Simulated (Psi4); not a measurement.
# A workflow on NOF (nitrosyl fluoride)

Aim: a geometry optimisation (BP86-D3(BJ)/3-21G), then vibrational wavenumbers of NOF (nitrosyl fluoride). The job is set up through an ASE script.

The calculation is run with Psi4 1.11.

**The experiment to reproduce.**

NIST CCCBDB; in doubt, as an older value, an estimate or one at odds with other calculations quotes, for the gas: dipole moment 1.81 D.

How close the calculation comes is told below.

**1. The molecule**

The species is NOF (3 atoms), meant as a singlet with charge 0. SMILES: `O=NF`. All atoms were displaced at random from a relaxed shape. The run starts from this shape.

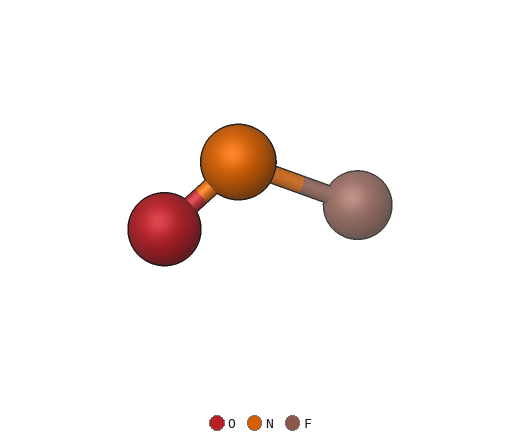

The structure, seen from a chosen angle (oxygen red, nitrogen orange, fluorine brown).

**2. A structure relaxation at BP86-D3(BJ)/3-21G (density fitting) (run 1)**

The input, fno.sdf:

```

     RDKit          3D

  3  2  0  0  0  0  0  0  0  0999 V2000
    0.8450    0.2785    0.4574 O   0  0  0  0  0  0  0  0  0  0  0  0
    0.1280   -0.3959    0.0877 N   0  0  0  0  0  0  0  0  0  0  0  0
   -1.0023    0.1696   -0.5780 F   0  0  0  0  0  0  0  0  0  0  0  0
  2  1  2  0
  3  2  1  0
M  END
$$$$
```

The input, run_ase.py:

```python
import numpy as np
from ase.calculators.psi4 import Psi4
from ase.io import read
from ase.optimize import LBFGS

atoms = read('fno.sdf')
calc = Psi4(atoms=atoms, method='bp86-d3bj', basis='3-21G', memory='1600MB', num_threads=1, charge=0, multiplicity=1, label='calc')
atoms.calc = calc

opt = LBFGS(atoms)
done = opt.run(fmax=0.02, steps=60)
print('converged:', done)
for s, p in zip(atoms.symbols, atoms.positions):
    print(f'{s:2s} {p[0]:12.6f} {p[1]:12.6f} {p[2]:12.6f}')
```

Launch:

```console
$ python run_ase.py
```

calc.dat:

```text
[...]
  Running in c1 symmetry.
[...]
  Nuclear repulsion =   62.557011516864819
[...]
  Multiplicity = 1
[...]
  Nalpha       = 12
  Nbeta        = 12
[...]
    Number of basis functions: 27
[...]
   @DF-RKS iter   1:  -228.39027493605815   -3.82264e-01   1.51831e-02 DIIS/ADIIS
[...]
   @DF-RKS iter  12:  -228.45126978033312   -1.13687e-13   3.16321e-10 DIIS
[...]
    Orbital Energies [Eh]
    ---------------------
    Doubly Occupied:
       1A    -24.152758     2A    -18.826105     3A    -14.152520
       4A     -1.180469     5A     -1.033662     6A     -0.628376
       7A     -0.490336     8A     -0.475551     9A     -0.443055
      10A     -0.314465    11A     -0.297941    12A     -0.275753
[...]
  @DF-RKS Final Energy:  -228.45126978033312
   => Energetics <=
    Nuclear Repulsion Energy =             62.5570115168648186
    One-Electron Energy =                -439.0842135922293892
    Two-Electron Energy =                 173.7498219779009787
    DFT Exchange-Correlation Energy =     -25.6728127781919682
    Empirical Dispersion Energy =          -0.0010769046775439
    VV10 Nonlocal Energy =                  0.0000000000000000
    Total Energy =                       -228.4512697803331207
[...]
 Multipole Moments:
 ------------------------------------------------------------------------------------
     Multipole            Electronic (a.u.)      Nuclear  (a.u.)        Total (a.u.)
 ------------------------------------------------------------------------------------
 L = 1.  Multiply by 2.5417464519 to convert [e a0] to [Debye]
 Dipole X            :         -0.6970447            0.9435831            0.2465384
 Dipole Y            :          0.0566358           -0.1430149           -0.0863791
 Dipole Z            :         -0.3956632            0.5389827            0.1433195
 Magnitude           :                                                    0.2979648
[...]
  -Total Gradient:
     Atom            X                  Y                   Z
    ------   -----------------  -----------------  -----------------
       1       -0.000194509260    -0.000127393356    -0.000103121604
       2        0.000131631251     0.000140319397     0.000067032208
       3        0.000014409768     0.000005228264     0.000007853815
[...]
```

Standard output:

```text
Step     Time          Energy          fmax
LBFGS:    0 hh:mm:ss    -6214.955648       19.006562
LBFGS:    1 hh:mm:ss    -6215.553418        6.560014
LBFGS:    2 hh:mm:ss    -6216.128035        4.803219
LBFGS:    3 hh:mm:ss    -6215.492918       16.330056
LBFGS:    4 hh:mm:ss    -6216.374037        2.962047
LBFGS:    5 hh:mm:ss    -6216.448829        1.639534
LBFGS:    6 hh:mm:ss    -6216.473549        0.515301
LBFGS:    7 hh:mm:ss    -6216.475568        0.066544
LBFGS:    8 hh:mm:ss    -6216.475636        0.029162
LBFGS:    9 hh:mm:ss    -6216.475676        0.029143
LBFGS:   10 hh:mm:ss    -6216.475690        0.013080
converged: True
O      0.917979     0.333382     0.495730
N      0.129572    -0.485277     0.093135
F     -1.076518     0.203899    -0.621567
```

It took 21 s on 1 thread of Intel Xeon Platinum 8259CL at 2.50GHz (Skylake/Cascade Lake), shared host; peak memory 0.35 GiB.

The path in brief:

| step | energy from the first frame kept (eV) | largest force (eV/Å) |
| --- | --- | --- |
| 0 | 0.0000 | 19.0066 |
| 1 | -0.5978 | 6.5600 |
| 2 | -1.1724 | 4.8032 |
| 3 | -0.5373 | 16.3301 |
| 4 | -1.4184 | 2.9620 |
| 5 | -1.4932 | 1.6395 |
| 6 | -1.5179 | 0.5153 |
| 7 | -1.5199 | 0.0665 |
| 8 | -1.5200 | 0.0292 |
| 9 | -1.5200 | 0.0291 |
| 10 | -1.5200 | 0.0131 |

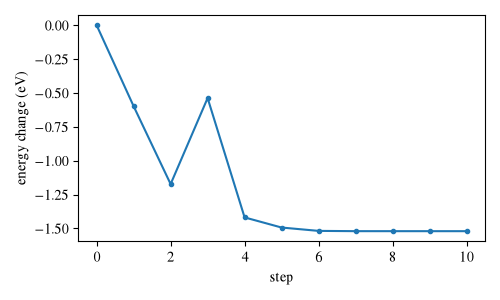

Energy along the run.

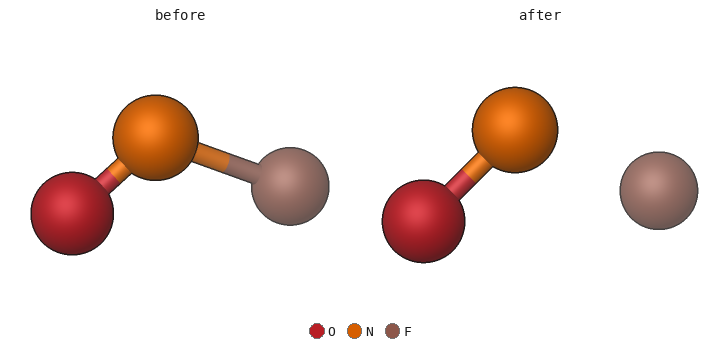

Before and after, at one scale.

After the run. Bond lengths: O1–N2 1.206 Å. A long bond or contact: N2–F3 1.562 Å.

**3. Vibrational wavenumbers at BP86-D3(BJ)/3-21G (density fitting) (run 2)**

The input, fno.sdf:

```

     RDKit          3D

  3  2  0  0  0  0  0  0  0  0999 V2000
    0.9225    0.3277    0.4986 O   0  0  0  0  0  0  0  0  0  0  0  0
    0.1341   -0.4909    0.0960 N   0  0  0  0  0  0  0  0  0  0  0  0
   -1.0720    0.1982   -0.6187 F   0  0  0  0  0  0  0  0  0  0  0  0
  2  1  2  0
  3  2  1  0
M  END
$$$$
```

The input, fno_ase.py:

```python
import numpy as np
from ase.calculators.psi4 import Psi4
from ase.io import read
from ase.vibrations import Vibrations

a = read('fno.sdf')
calc = Psi4(atoms=a, method='bp86-d3bj2b', basis='3-21G', memory='1600MB', num_threads=1, charge=0, multiplicity=1, label='fno')
a.calc = calc

vib = Vibrations(a, delta=0.02)
vib.run()
vib.summary()
```

Launch:

```console
$ python fno_ase.py
```

fno.dat:

```text
[...]
  Running in c1 symmetry.
[...]
  Nuclear repulsion =   62.753287330595057
[...]
  Multiplicity = 1
[...]
  Nalpha       = 12
  Nbeta        = 12
[...]
    Number of basis functions: 27
[...]
   @DF-RKS iter   1:  -228.39141848230724   -3.76544e-01   1.50796e-02 DIIS/ADIIS
[...]
   @DF-RKS iter  11:  -228.45123866064608   -1.96110e-12   3.98702e-09 DIIS
[...]
    Orbital Energies [Eh]
    ---------------------
    Doubly Occupied:
       1A    -24.154836     2A    -18.824589     3A    -14.152114
       4A     -1.180644     5A     -1.036491     6A     -0.628211
       7A     -0.490920     8A     -0.475451     9A     -0.442950
      10A     -0.316345    11A     -0.299272    12A     -0.275599
[...]
  @DF-RKS Final Energy:  -228.45123866064608
   => Energetics <=
    Nuclear Repulsion Energy =             62.7532873305950574
    One-Electron Energy =                -439.4619407941419809
    Two-Electron Energy =                 173.9342628970911733
    DFT Exchange-Correlation Energy =     -25.6757711055838413
    Empirical Dispersion Energy =          -0.0010769886065231
    VV10 Nonlocal Energy =                  0.0000000000000000
    Total Energy =                       -228.4512386606460836
[...]
 Multipole Moments:
 ------------------------------------------------------------------------------------
     Multipole            Electronic (a.u.)      Nuclear  (a.u.)        Total (a.u.)
 ------------------------------------------------------------------------------------
 L = 1.  Multiply by 2.5417464519 to convert [e a0] to [Debye]
 Dipole X            :         -0.7077302            0.9435870            0.2358568
 Dipole Y            :          0.0582623           -0.1429891           -0.0847268
 Dipole Z            :         -0.3935969            0.5274171            0.1338202
 Magnitude           :                                                    0.2841037
[...]
  -Total Gradient:
     Atom            X                  Y                   Z
    ------   -----------------  -----------------  -----------------
       1       -0.001379901701    -0.000723872945    -0.000733426679
       2       -0.001518540578     0.001945482905    -0.000918411561
       3        0.002852259626    -0.001199837764     0.001625424833
[...]
```

On the terminal:

```text
---------------------
  #    meV     cm^-1
---------------------
  0    3.6i     28.8i
  1    2.2i     17.8i
  2    1.2i      9.5i
  3    0.2i      1.6i
  4    0.1       1.1
  5    0.2       1.8
  6   64.2     518.0
  7  104.7     844.8
  8  180.7    1457.4
---------------------
Zero-point energy: 0.175 eV
```

Run time: 34 s. Hardware: 1 thread of Intel Xeon Platinum 8259CL at 2.50GHz (Skylake/Cascade Lake), shared host; peak memory 0.43 GiB.

**4. What came out**

```
                                         quantity          value
run 1, BP86-D3(BJ)/3-21G: total energy at the end  -228.45127 Eh
          run 1, BP86-D3(BJ)/3-21G: dipole moment         0.76 D
            run 1, BP86-D3(BJ)/3-21G: HOMO energy       -7.50 eV
            run 1, BP86-D3(BJ)/3-21G: LUMO energy       -4.63 eV
          run 1, BP86-D3(BJ)/3-21G: HOMO–LUMO gap        2.87 eV
      run 1, BP86-D3(BJ)/3-21G: dispersion energy   -2.83 kJ/mol
```

In words: The optimisation (run 1, BP86-D3(BJ)/3-21G) took 10 steps and changed the energy by -1.520 eV. Experiment gives 1.81 D for the dipole moment (NIST CCCBDB; in doubt, as an older value, an estimate or one at odds with other calculations), so the computed value is 1.05 D (58 %) too low.
